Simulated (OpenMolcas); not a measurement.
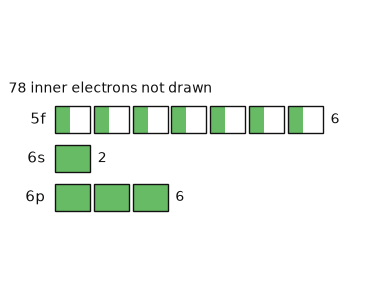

The outer shells of the leading configuration of the lowest level: a box for each of the 2l + 1 orbitals, shaded by the share of the shell that is filled, with the electron count at the right.

# Run report: Cm⁴⁺, multiconfigurational calculation (part 1 of 2)

System: Cm⁴⁺, among 4 point charges of −2 e at 2.5 Å, tetrahedron (Td), whose field is part of the energies.
Method: state-averaged CASSCF, active space 6 electrons in the shell 5f, basis ANO-RCC-VDZP, DKH2 scalar Hamiltonian, spin-orbit coupling by RASSI with atomic mean-field integrals (OpenMolcas).

**The input**
```
&GATEWAY
Coord
1

Cm 0.0 0.0 0.0
Basis=ANO-RCC-VDZP
Group=NoSym
NoMove
AngMom=0.0 0.0 0.0
AMFI
XField
4 Angstrom 0
1.443376 1.443376 1.443376 -2.000000
1.443376 -1.443376 -1.443376 -2.000000
-1.443376 1.443376 -1.443376 -2.000000
-1.443376 -1.443376 1.443376 -2.000000
&SEWARD
&RASSCF
FileOrb=start.orb
Symmetry=1
Spin=7
nActEl=6 0 0
Inactive=43
Ras2=7
CIRoot=7 7 1
SDav=7
CIMx=300
Iter=120 100
PrWF=0.3
OrbListing=Nothing
MaxOrb=0
>>> COPY $Project.JobIph JOB001
&RASSCF
FileOrb=start.orb
Symmetry=1
Spin=5
nActEl=6 0 0
Inactive=43
Ras2=7
CIRoot=140 140 1
SDav=140
CIMx=300
Iter=120 100
PrWF=0.3
OrbListing=Nothing
MaxOrb=0
CIOnly
>>> COPY $Project.JobIph JOB002
&RASSCF
FileOrb=start.orb
Symmetry=1
Spin=3
nActEl=6 0 0
Inactive=43
Ras2=7
CIRoot=162 162 1
SDav=588
CIMx=300
Iter=120 100
PrWF=0.3
OrbListing=Nothing
MaxOrb=0
CIOnly
>>> COPY $Project.JobIph JOB003
&RASSCF
FileOrb=start.orb
Symmetry=1
Spin=1
nActEl=6 0 0
Inactive=43
Ras2=7
CIRoot=162 162 1
SDav=490
CIMx=300
Iter=120 100
PrWF=0.3
OrbListing=Nothing
MaxOrb=0
CIOnly
>>> COPY $Project.JobIph JOB004
&RASSI
NrOfJobIphs=3 7 91 72
1 2 3 4 5 6 7
1 2 3 4 5 6 7 8 9 10 11 12 13 14 15 16 17 18 19 20 21 22 23 24 25 26 27
28 29 30 31 32 33 34 35 36 37 38 39 40 41 42 43 44 45 46 47 48 49 50 51
52 53 54 55 56 57 58 59 60 61 62 63 64 65 66 67 68 69 70 71 72 73 74 75
76 77 78 79 80 81 82 83 84 85 86 87 88 89 90 91
1 2 3 4 5 6 7 8 9 10 11 12 13 14 15 16 17 18 19 20 21 22 23 24 25 26 27
28 29 30 31 32 33 34 35 36 37 38 39 40 41 42 43 44 45 46 47 48 49 50 51
52 53 54 55 56 57 58 59 60 61 62 63 64 65 66 67 68 69 70 71 72
IphNames
JOB001
JOB002
JOB003
EJob
SpinOrbit
DIPRint=1.0
SOCoupling=1000.0
Subsets=2
Property=9
'ANGMOM' 1 'ANGMOM' 2 'ANGMOM' 3 'MLTPL  1' 1 'MLTPL  1' 2 'MLTPL  1' 3
'AMFI' 1 'AMFI' 2 'AMFI' 3
SOProperty=3
'ANGMOM' 1 'ANGMOM' 2 'ANGMOM' 3
```

The file start.orb holds starting orbitals from an earlier step. A driver script formed the levels outside the program, from RASSI's spin-orbit matrix and the active-space energies, averaged over the components of each term or state.

Command:
```bash
OMP_NUM_THREADS=1 MOLCAS_MEM=2252 MOLCAS_PROJECT=a pymolcas a.inp > a.log  # once for each step of the input, in one work folder
```

**Output (extracts)**
```
--- SEWARD ---
Basis set label: CM.ANO-RCC...8S7P5D3F1G.

      Electronic valence basis set:
      ------------------
      Associated Effective Charge  96.000000 au
      Associated Actual Charge     96.000000 au
      Nuclear Model: Point charge

      Shell  nPrim  nBasis  Cartesian Spherical Contaminant
         s      26       8        X
         p      23       7        X
         d      17       5                 X
         f      13       3                 X
         g       5       1                 X
                  Relativistic Douglas-Kroll-Hess integrals:
                    - DKH order of Hamiltonian: 2
                    - DKH order of Properties : 0
                  Atomic mean-field integrals
--- RASSCF ---
Wave function specifications:
      -----------------------------

      Number of closed shell electrons          86
      Number of electrons in active shells       6
      Max number of holes in RAS1 space          0
      Max nr of electrons in RAS3 space          0
      Number of inactive orbitals               43
      Number of active orbitals                  7
      Number of secondary orbitals              34
      Spin quantum number                      3.0
      State symmetry                             1
Orbital specifications:
      -----------------------

      Symmetry species                           1
                                                 a
      Frozen orbitals                            0
      Inactive orbitals                         43
      Active orbitals                            7
      RAS1 orbitals                              0
      RAS2 orbitals                              7
      RAS3 orbitals                              0
      Secondary orbitals                        34
      Deleted orbitals                           0
      Number of basis functions                 84
      Number of CSFs                             7
      Number of root(s) required                 7
      Iter CI   SX   CI       RASSCF       Energy    max ROT     max BLB   max BLB  Level Ln srch  Step   QN
          iter iter root      energy       change     param      element    value   shift minimum  type update
 Nr of preliminary CI iterations:   1
      Total energies have been shifted. Add               -31000.00 au
        1   1    8    0  -195.06111127    0.00E+00  -1.04E-01*  40  51 1  4.05E-01*  0.00   0.00    SX    NO
        2   1    8    0  -195.24251013   -1.81E-01*  5.65E-02   37  66 1  1.62E-01*  0.14   0.00    SX    NO
        3   1    7    0  -195.27081418   -2.83E-02*  3.39E-02   35  64 1 -8.04E-02*  0.00   0.00    SX    NO
        4   1    7    0  -195.27815534   -7.34E-03*  2.33E-02   39  68 1  5.31E-02*  0.08   0.00    SX    NO
        5   1    7    0  -195.28166402   -3.51E-03*  8.70E-03   36  65 1 -3.48E-02*  0.02   0.61    QN   YES
        6   1    6    0  -195.28414784   -2.48E-03* -3.38E-04   35  64 1 -1.46E-03*  0.05   1.04    QN   YES
        7   1    5    0  -195.28415119   -3.35E-06* -2.05E-04   43  59 1  1.30E-04*  0.05   1.01    QN   YES
        8   1    4    0  -195.28415124   -4.72E-08* -6.01E-05   45  51 1  4.54E-05   0.05   0.88    QN   YES
        9   1    4    0  -195.28415125   -7.37E-09  -5.61E-06   42  62 1  6.37E-06   0.05   1.12    QN   YES
      Convergence after  9 iterations
       10   1    4    0  -195.28415125   -1.86E-10  -5.61E-06   47  59 1  4.54E-07   0.05   1.12    QN   YES
      Natural orbitals and occupation numbers for root  1
      sym 1:   1.000000   0.000000   1.000000   1.000000   1.000000   1.000000   1.000000
      Natural orbitals and occupation numbers for root  2
      sym 1:   1.000000  -0.000000   1.000000   1.000000   1.000000   1.000000   1.000000
      Natural orbitals and occupation numbers for root  3
      sym 1:   0.000000   1.000000   1.000000   1.000000   1.000000   1.000000   1.000000
::    RASSCF root number  1 Total energy: -31195.28614744
::    RASSCF root number  2 Total energy: -31195.28433458
::    RASSCF root number  3 Total energy: -31195.28433458
::    RASSCF root number  4 Total energy: -31195.28433458
::    RASSCF root number  5 Total energy: -31195.28330251
::    RASSCF root number  6 Total energy: -31195.28330251
::    RASSCF root number  7 Total energy: -31195.28330251
--- RASSCF ---
Wave function specifications:
      -----------------------------

      Number of closed shell electrons          86
      Number of electrons in active shells       6
      Max number of holes in RAS1 space          0
      Max nr of electrons in RAS3 space          0
      Number of inactive orbitals               43
      Number of active orbitals                  7
      Number of secondary orbitals              34
      Spin quantum number                      2.0
      State symmetry                             1
Orbital specifications:
      -----------------------

      Symmetry species                           1
                                                 a
      Frozen orbitals                            0
      Inactive orbitals                         43
      Active orbitals                            7
      RAS1 orbitals                              0
      RAS2 orbitals                              7
      RAS3 orbitals                              0
      Secondary orbitals                        34
      Deleted orbitals                           0
      Number of basis functions                 84
      Number of CSFs                           140
      Number of root(s) required               140
      Iter CI   SX   CI       RASSCF       Energy    max ROT     max BLB   max BLB  Level Ln srch  Step   QN
          iter iter root      energy       change     param      element    value   shift minimum  type update
 Nr of preliminary CI iterations:   1
        1   1    0    0-31195.10704911    0.00E+00   0.00E+00   47  72 1 -1.25E-02*  0.00   0.00    SX    NO
      Natural orbitals and occupation numbers for root  1
      sym 1:   0.921059   0.787553   0.785824   0.912563   0.878173   0.786757   0.928071
      Natural orbitals and occupation numbers for root  2
      sym 1:   0.814868   0.787553   0.952800   0.822845   0.822345   0.953213   0.846376
      Natural orbitals and occupation numbers for root  3
      sym 1:   0.934950   0.882566   0.781431   0.936257   0.856980   0.789571   0.818245
::    RASSCF root number  1 Total energy: -31195.19304848
::    RASSCF root number  2 Total energy: -31195.19304848
::    RASSCF root number  3 Total energy: -31195.19254340
::    RASSCF root number  4 Total energy: -31195.19254340
::    RASSCF root number  5 Total energy: -31195.19254340
::    RASSCF root number  6 Total energy: -31195.18304915
::    RASSCF root number  7 Total energy: -31195.18299579
::    RASSCF root number  8 Total energy: -31195.18299579
::    RASSCF root number  9 Total energy: -31195.18299579
::    RASSCF root number 10 Total energy: -31195.18296606
::    RASSCF root number 11 Total energy: -31195.18296606
::    RASSCF root number 12 Total energy: -31195.18151805
::    RASSCF root number 13 Total energy: -31195.18151805
::    RASSCF root number 14 Total energy: -31195.18151805
::    RASSCF root number 15 Total energy: -31195.18114725
::    RASSCF root number 16 Total energy: -31195.18114725
::    RASSCF root number 17 Total energy: -31195.18114725
::    RASSCF root number 18 Total energy: -31195.18068787
::    RASSCF root number 19 Total energy: -31195.18068787
::    RASSCF root number 20 Total energy: -31195.18057053
::    RASSCF root number 21 Total energy: -31195.18057053
::    RASSCF root number 22 Total energy: -31195.18057053
::    RASSCF root number 23 Total energy: -31195.17700550
::    RASSCF root number 24 Total energy: -31195.17700550
::    RASSCF root number 25 Total energy: -31195.17700550
::    RASSCF root number 26 Total energy: -31195.17631890
::    RASSCF root number 27 Total energy: -31195.17631890
::    RASSCF root number 28 Total energy: -31195.17604663
::    RASSCF root number 29 Total energy: -31195.17604663
::    RASSCF root number 30 Total energy: -31195.17604663
--- RASSCF ---
Wave function specifications:
      -----------------------------

      Number of closed shell electrons          86
      Number of electrons in active shells       6
      Max number of holes in RAS1 space          0
      Max nr of electrons in RAS3 space          0
      Number of inactive orbitals               43
      Number of active orbitals                  7
      Number of secondary orbitals              34
      Spin quantum number                      1.0
      State symmetry                             1
Orbital specifications:
      -----------------------

      Symmetry species                           1
                                                 a
      Frozen orbitals                            0
      Inactive orbitals                         43
      Active orbitals                            7
      RAS1 orbitals                              0
      RAS2 orbitals                              7
      RAS3 orbitals                              0
      Secondary orbitals                        34
      Deleted orbitals                           0
      Number of basis functions                 84
      Number of CSFs                           588
      Number of root(s) required               162
      Iter CI   SX   CI       RASSCF       Energy    max ROT     max BLB   max BLB  Level Ln srch  Step   QN
          iter iter root      energy       change     param      element    value   shift minimum  type update
 Nr of preliminary CI iterations:   1
        1   1    0    0-31195.09748163    0.00E+00   0.00E+00   47  72 1 -1.41E-02*  0.00   0.00    SX    NO
      Natural orbitals and occupation numbers for root  1
      sym 1:   0.869577   0.814747   0.860237   0.868722   0.866456   0.867246   0.853015
      Natural orbitals and occupation numbers for root  2
      sym 1:   0.868933   0.814745   0.867264   0.858267   0.868565   0.855102   0.867125
      Natural orbitals and occupation numbers for root  3
      sym 1:   0.869345   0.814751   0.862070   0.851094   0.866827   0.867190   0.868724
::    RASSCF root number  1 Total energy: -31195.11632077
::    RASSCF root number  2 Total energy: -31195.11632077
::    RASSCF root number  3 Total energy: -31195.11632077
::    RASSCF root number  4 Total energy: -31195.11499614
::    RASSCF root number  5 Total energy: -31195.11499614
::    RASSCF root number  6 Total energy: -31195.11499614
::    RASSCF root number  7 Total energy: -31195.11498742
::    RASSCF root number  8 Total energy: -31195.11498742
::    RASSCF root number  9 Total energy: -31195.11494953
::    RASSCF root number 10 Total energy: -31195.11494953
::    RASSCF root number 11 Total energy: -31195.11494953
::    RASSCF root number 12 Total energy: -31195.11488967
::    RASSCF root number 13 Total energy: -31195.11488967
::    RASSCF root number 14 Total energy: -31195.11488967
::    RASSCF root number 15 Total energy: -31195.11473306
::    RASSCF root number 16 Total energy: -31195.11460117
::    RASSCF root number 17 Total energy: -31195.11460117
::    RASSCF root number 18 Total energy: -31195.11460117
::    RASSCF root number 19 Total energy: -31195.11456789
::    RASSCF root number 20 Total energy: -31195.11456789
::    RASSCF root number 21 Total energy: -31195.11414368
::    RASSCF root number 22 Total energy: -31195.11414368
::    RASSCF root number 23 Total energy: -31195.11414368
::    RASSCF root number 24 Total energy: -31195.11412871
::    RASSCF root number 25 Total energy: -31195.11412871
::    RASSCF root number 26 Total energy: -31195.11412871
::    RASSCF root number 27 Total energy: -31195.11118101
::    RASSCF root number 28 Total energy: -31195.11118101
::    RASSCF root number 29 Total energy: -31195.11118101
::    RASSCF root number 30 Total energy: -31195.11118093
--- RASSCF ---
Wave function specifications:
      -----------------------------

      Number of closed shell electrons          86
      Number of electrons in active shells       6
      Max number of holes in RAS1 space          0
      Max nr of electrons in RAS3 space          0
      Number of inactive orbitals               43
      Number of active orbitals                  7
      Number of secondary orbitals              34
      Spin quantum number                      0.0
      State symmetry                             1
Orbital specifications:
      -----------------------

      Symmetry species                           1
                                                 a
      Frozen orbitals                            0
      Inactive orbitals                         43
      Active orbitals                            7
      RAS1 orbitals                              0
      RAS2 orbitals                              7
      RAS3 orbitals                              0
      Secondary orbitals                        34
      Deleted orbitals                           0
      Number of basis functions                 84
      Number of CSFs                           490
      Number of root(s) required               162
      Iter CI   SX   CI       RASSCF       Energy    max ROT     max BLB   max BLB  Level Ln srch  Step   QN
          iter iter root      energy       change     param      element    value   shift minimum  type update
 Nr of preliminary CI iterations:   1
        1   1    0    0-31195.05521794    0.00E+00   0.00E+00   47  72 1 -1.70E-02*  0.00   0.00    SX    NO
      Natural orbitals and occupation numbers for root  1
      sym 1:   0.867395   0.820605   0.859070   0.859070   0.867395   0.867395   0.859070
      Natural orbitals and occupation numbers for root  2
      sym 1:   0.935906   0.439302   0.917659   0.917660   0.935906   0.935906   0.917660
      Natural orbitals and occupation numbers for root  3
      sym 1:   1.009237   0.946923   0.750921   1.101939   0.299011   0.891825   1.000144
::    RASSCF root number  1 Total energy: -31195.08223464
::    RASSCF root number  2 Total energy: -31195.08212407
::    RASSCF root number  3 Total energy: -31195.08209470
::    RASSCF root number  4 Total energy: -31195.08209470
::    RASSCF root number  5 Total energy: -31195.08209470
::    RASSCF root number  6 Total energy: -31195.08206011
::    RASSCF root number  7 Total energy: -31195.08206011
::    RASSCF root number  8 Total energy: -31195.08206011
::    RASSCF root number  9 Total energy: -31195.08201669
::    RASSCF root number 10 Total energy: -31195.08148701
::    RASSCF root number 11 Total energy: -31195.08148701
::    RASSCF root number 12 Total energy: -31195.08148701
::    RASSCF root number 13 Total energy: -31195.08142827
::    RASSCF root number 14 Total energy: -31195.08142827
::    RASSCF root number 15 Total energy: -31195.08117569
::    RASSCF root number 16 Total energy: -31195.08117569
::    RASSCF root number 17 Total energy: -31195.08117569
::    RASSCF root number 18 Total energy: -31195.08104741
::    RASSCF root number 19 Total energy: -31195.08104741
::    RASSCF root number 20 Total energy: -31195.08104741
::    RASSCF root number 21 Total energy: -31195.08050674
::    RASSCF root number 22 Total energy: -31195.08050674
::    RASSCF root number 23 Total energy: -31195.08049684
::    RASSCF root number 24 Total energy: -31195.08049684
::    RASSCF root number 25 Total energy: -31195.08049684
::    RASSCF root number 26 Total energy: -31195.08047900
::    RASSCF root number 27 Total energy: -31195.07595496
::    RASSCF root number 28 Total energy: -31195.07595496
::    RASSCF root number 29 Total energy: -31195.07592631
::    RASSCF root number 30 Total energy: -31195.07592631
```

(Continued in part 2.) Outcome of the run: converged.

Cost: the OpenMolcas run behind this took 99 s of wall time on one thread of Arm Neoverse V2. The host was shared with other jobs.
